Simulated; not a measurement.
# Magnetic order in a calculation of CrIr₃

CrIr₃, cubic, space group Pm3̄m (No. 221). Collinear spins, PBE. Red arrows stand for moments up, blue ones for moments down; the arrows' direction in space is only a way to draw them. Other atoms are drawn small. Thin lines mark a cell that repeats in the calculation.

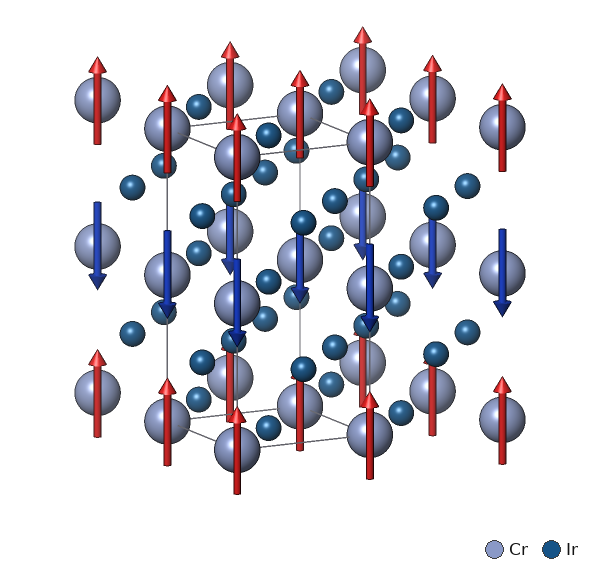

The Cr atoms carry 1.31 μB each, as the program attributes them to the atoms. Counted once each, as many moments point up as down, so the order is antiferromagnetic; the picture shows some atoms more than once. Seen from any one Cr atom, of the 6 Cr at 3.81 Å, 4 are parallel and 2 antiparallel; of the 12 Cr at 5.39 Å, 4 are parallel and 8 antiparallel; all eight Cr at 6.61 Å are antiparallel. One run doesn't tell whether another order has a lower energy.

Run time: 30 s on 2 threads of Arm Neoverse V2, shared host (SCF, PBE, spin-polarised, CrIr3, 8 atoms, k-mesh 10×10×5, cutoff 420 eV).
